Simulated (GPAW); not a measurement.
# Quasiparticle gap of LiHF2 (C2/m) in GPAW, part 2 of 2

Wanted: ground state, empty states, screening and self-energy for LiHF2 (C2/m).

GPAW 26.7.0; LDA and many-body steps on it, plane waves. Known limits of the many-body steps: not at the basis limit; coarse k mesh.

So far. Step 3 (Bands along the symmetry lines): The gap is 8.168 eV, +0.017 eV from the run before at this level. Step 4 (Empty states on the mesh, 4×4×2 mesh, 120 bands): On this mesh the gap is 8.168 eV.

## 5. Screening and self-energy, 4×4×2 mesh, 51 bands, screening to 78 eV

G0W0 replaces the xc potential by the self-energy, built once from these orbitals. Only a window of levels is corrected, while the sums run over the empty bands that the input names.

This step: G0W0 on LDA, plane waves, PAW.

Input file run.py:

```python
import json
import numpy as np
from gpaw.mpi import world
from gpaw.response.g0w0 import G0W0

gw = G0W0('full.gpw',
    filename='gw',
    kpts=[0, 1],
    bands=(6, 10),
    ecut=78,
    nbands=51,
    integrate_gamma='WS',
    ppa=True)
gw.calculate()
res = {mode: {k: v for k, v in r.items() if k != 'sigma_eskwn'}
       for mode, r in gw.all_results.items()}

if world.rank == 0:
    with open('result.json', 'w') as f:
        json.dump(res, f, default=lambda x: x.tolist())
```

On the command line:

```console
$ mpirun -n 4 gpaw python run.py
```

Numbers of over 12 decimals in the logs are rounded to 6 here.

The log of the run:

```text
Using integrator: PointIntegrator
FrequencyGridDescriptor(from 0.000+0.000j to 0.000+27.211j eV, 2 points)
Nonperiodic BCs:  [False False False]
Using integrator: PointIntegrator
FrequencyGridDescriptor(from 0.000+0.000j to 0.000+27.211j eV, 2 points)
Nonperiodic BCs:  [False False False]
  ___  _ _ _
 |   || | | |
 | | || | | |
 |__ ||_____|
 |___|

BZ k-points: Symmetries present (total): 4

  [... matrices ...]
32 k-points: 4 x 4 x 2 Monkhorst-Pack grid + [1/8,1/8,1/4]
14 k-points in the irreducible part of the Brillouin zone
       k-points in crystal coordinates                weights
   0:     0.00000000    0.00000000    0.00000000          1/32
   1:     0.00000000    0.00000000    0.50000000          1/32
   2:     0.25000000   -0.25000000    0.00000000          2/32
   3:     0.25000000   -0.25000000    0.50000000          2/32
   4:     0.25000000    0.00000000    0.00000000          4/32
   5:     0.25000000    0.00000000    0.50000000          4/32
   6:     0.25000000    0.25000000    0.00000000          2/32
   7:     0.25000000    0.25000000    0.50000000          2/32
   8:     0.50000000    0.00000000    0.00000000          2/32
   9:     0.50000000    0.00000000    0.50000000          2/32
          ...
  13:     0.50000000    0.50000000    0.50000000          1/32

Distributing spins, k-points and bands (1 x 2 x 4) over 4 processes
Number of blocks: 1

Quasi particle states:
k-points (IBZ indices): [0, 1]
Band range: (6, 10)
  [... matrices ...]
Computational parameters:
Plane wave cut-off: 78 eV
Number of bands: 51
Coulomb cutoff: None
Broadening: 0.1 eV

fxc modes: GW
Kernel: RPA
Using Godby-Needs plasmon-pole approximation:
  Fitting energy: i*E0, E0 = 1.000 Hartree
Summing all q:

Calculating screened Coulomb potential
No Coulomb truncation
FrequencyGridDescriptor(from 0.000+0.000j to 0.000+27.211j eV, 2 points)
Removing empty qpoint cache files...

Calculating chi0 body with:
    Ground state adapter containing:
    Number of spins: 1
    Number of kpoints: 32
    Number of irreducible kpoints: 14
    Number of completely occupied states: 8
    Number of partially occupied states: 8
    Occupied states memory: 1.107421875 M / cpu

    Linear response parametrization:
    q_c: [0.0, 0.0, 0.0]
    Number of frequency points: 2
    Planewave cutoff: 78.0
    Number of bands: 51
    Number of planewaves: 55
    Broadening (eta): 1e-06
    comm.size: 4
    kncomm.size: 4
    blockcomm.size: 1

    Memory estimate of potentially large arrays:
        chi0_wGG: 0.092316 M / cpu
Integrating chi0 body.

Symmetries of q_c:
    Direct symmetries (Uq -> q): 4
    Indirect symmetries (TUq -> q): 0
In total 4 allowed symmetries.

  [... matrices ...]
14 groups of equivalent kpoints. 56.25% reduction.

Integral kind: response function
Integrating chi0 head and wings.

Symmetries of q_c:
    Direct symmetries (Uq -> q): 4
    Indirect symmetries (TUq -> q): 0
In total 4 allowed symmetries.

  [... matrices ...]
14 groups of equivalent kpoints. 56.25% reduction.

Integral kind: response function wings

Calculating chi0 body with:
    Ground state adapter containing:
    Number of spins: 1
    Number of kpoints: 32
    Number of irreducible kpoints: 14
    Number of completely occupied states: 8
    Number of partially occupied states: 8
    Occupied states memory: 1.107421875 M / cpu

    Linear response parametrization:
[... the further q-points ...]

Results:
f:      Occupation numbers
eps:     KS-eigenvalues [eV]
vxc:     KS vxc [eV]
exx:     Exact exchange [eV]
sigma:   Self-energies [eV]
dsigma:  Self-energy derivatives
Z:       Renormalization factors
qp:      QP-energies [eV]

k-point 0 (0): (0.000, 0.000, 0.000)                GW
band       f     eps     vxc     exx   sigma  dsigma       Z      qp
                                                                   GW
   6   1.000  -2.793 -24.021 -31.837   4.806  -0.206   0.829  -5.289
   7   1.000  -2.682 -24.983 -31.950   4.436  -0.197   0.836  -4.796
   8   0.000   5.578 -12.087  -6.954  -2.801  -0.114   0.898   7.673
   9   0.000   9.812  -9.432  -3.720  -3.005  -0.110   0.901  12.252

k-point 1 (1): (0.000, 0.000, 0.500)                GW
band       f     eps     vxc     exx   sigma  dsigma       Z      qp
                                                                   GW
   6   1.000  -2.708 -23.944 -31.695   4.772  -0.204   0.830  -5.181
   7   1.000  -2.590 -24.247 -32.001   4.810  -0.205   0.830  -5.033
   8   0.000   6.701 -11.603  -6.279  -2.728  -0.116   0.896   9.028
   9   0.000   9.466 -13.441  -7.689  -2.915  -0.125   0.889  11.988
```

Elapsed: 12 s, on 4 MPI ranks of Arm Neoverse V1, shared host; peak memory 0.94 GiB; 48 s of CPU time.

Numbers from this step:

| Property | Result |
| --- | --- |
| G0W0 gap on the points computed | 12.47 eV |
| least direct G0W0 gap on the computed points | 12.47 eV |
| Z at the valence top | 0.8356 |
| Z at the conduction bottom | 0.8980 |
| starting gap on the mesh | 8.168 eV |
| k of the valence top | 0, 0, 0 |
| k of the conduction bottom | 0, 0, 0 |

The gap on the mesh goes from 8.17 eV to 12.47 eV, a correction of +4.30 eV.

Limits: finite bands, cutoff and mesh; coarse k mesh. v1 is the top filled band, c1 the lowest empty one. The levels before and after the correction (eV, zero at the valence-band top of each column):

|  | conduction bottom | valence top |
| --- | --- | --- |
| Kohn-Sham | 8.17 | 0.00 |
| G0W0 | 12.47 | 0.00 |

|  | level | energy (eV) |
| --- | --- | --- |
| Kohn-Sham | Γ v2 | -0.202 |
| Kohn-Sham | Γ v1 | -0.091 |
| Kohn-Sham | Γ c1 | 8.168 |
| Kohn-Sham | Γ c2 | 12.402 |
| G0W0 | Γ v2 | -0.493 |
| G0W0 | Γ v1 | 0.000 |
| G0W0 | Γ c1 | 12.469 |
| G0W0 | Γ c2 | 17.048 |

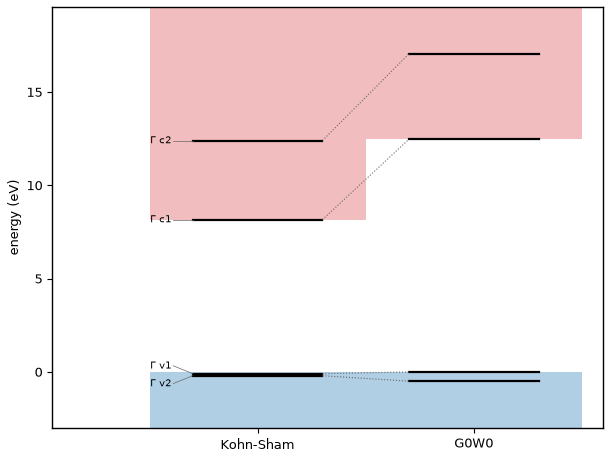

Levels before and after the correction. Shaded: valence and conduction bands.

## 6. Where the time went

Times are wall times on 4 MPI ranks of Arm Neoverse V1, shared host, good to a factor of about two.

| step | time | share | memory (GiB) |
| --- | --- | --- | --- |
| ground state | 19 s | 36 % | 0.68 |
| bands along the symmetry lines | 8.4 s | 16 % | 0.67 |
| empty states on the mesh | 12 s | 23 % | 1.1 |
| screening and self-energy | 12 s | 24 % | 0.94 |

## 7. Results

| Quantity | Value |
| --- | --- |
| LDA gap | 8.15 eV, indirect |
| G0W0 gap on the mesh | 12.47 eV |
| GW settings | 4×4×2 mesh, 51 bands, screening to 78 eV, Godby-Needs plasmon pole |
| known limits | not at the basis limit; coarse k mesh |

In words: G0W0 moves the gap on the mesh from 8.17 eV to 12.47 eV (+4.30 eV), with Z of 0.84 and 0.90 at the edges. Only 2 of the mesh's irreducible points were corrected, so a valley elsewhere could overtake. The dearest step here is «ground state». Bands and cutoff are finite, so the gap is not at the basis limit. The miss can reach some tenths of an eV and take either sign; the mesh is an error of its own. These stock PAW sets were not made for GW. In the G0W0 run levels were corrected at 2 k points alone, so a gap called «on the mesh» is the least over those, and an edge elsewhere would be missed. The 4×4×2 mesh is coarse for this cell, which bears on the long-range parts of exchange and screening.

[Paths, hosts, dates, memory and timing lines, banners, echoed tables and standing remarks are left out of the program output.]

[Logs are printed without paths, hosts, clocks, repeated set-up lines and the standing remarks that a program may print on its own settings, such as how far it seeks lower states.]

[Runs of the session that timed out or met a known fault of the program may be left out.]

[Hosts, paths, dates, database ids (printed as entryN), source tags and the programs' standing remarks are cut or masked in the printed files.]
